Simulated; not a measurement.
# CaMn₂O₄: which moments are parallel?

CaMn₂O₄, triclinic, space group P1̄ (No. 2). Collinear spins, LDA+U. Red arrows stand for moments up, blue ones for moments down; the arrows' direction in space is only a way to draw them. Other atoms are drawn small. Thin lines mark a cell that repeats in the calculation.

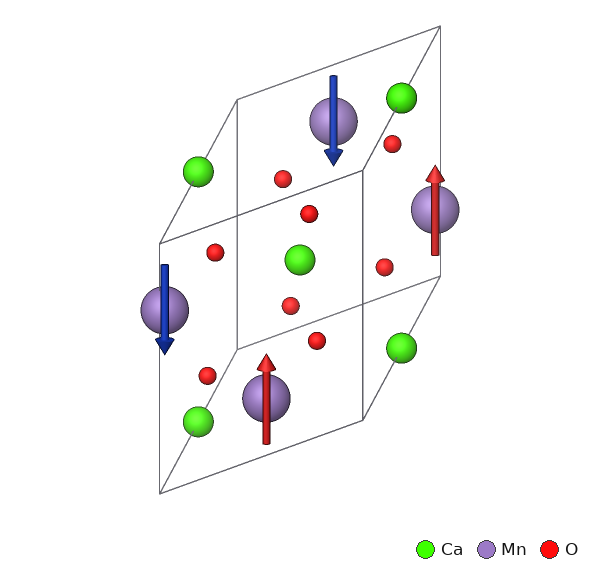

The Mn atoms carry 3.25 μB each, as the program attributes them to the atoms. Counted once each, as many moments point up as down, so the order is antiferromagnetic. Seen from any one Mn atom, the one Mn at 2.83 Å is parallel; the one Mn at 2.87 Å is parallel; the one Mn at 2.91 Å is antiparallel. Whether this order is the lowest in energy takes runs of other orders to tell.

Measured cost: 44 s on 4 threads of Arm Neoverse V1, shared host (SCF, LDA+U, spin-polarised, CaMn2O4, 14 atoms, k-mesh 5×5×4, cutoff 420 eV).
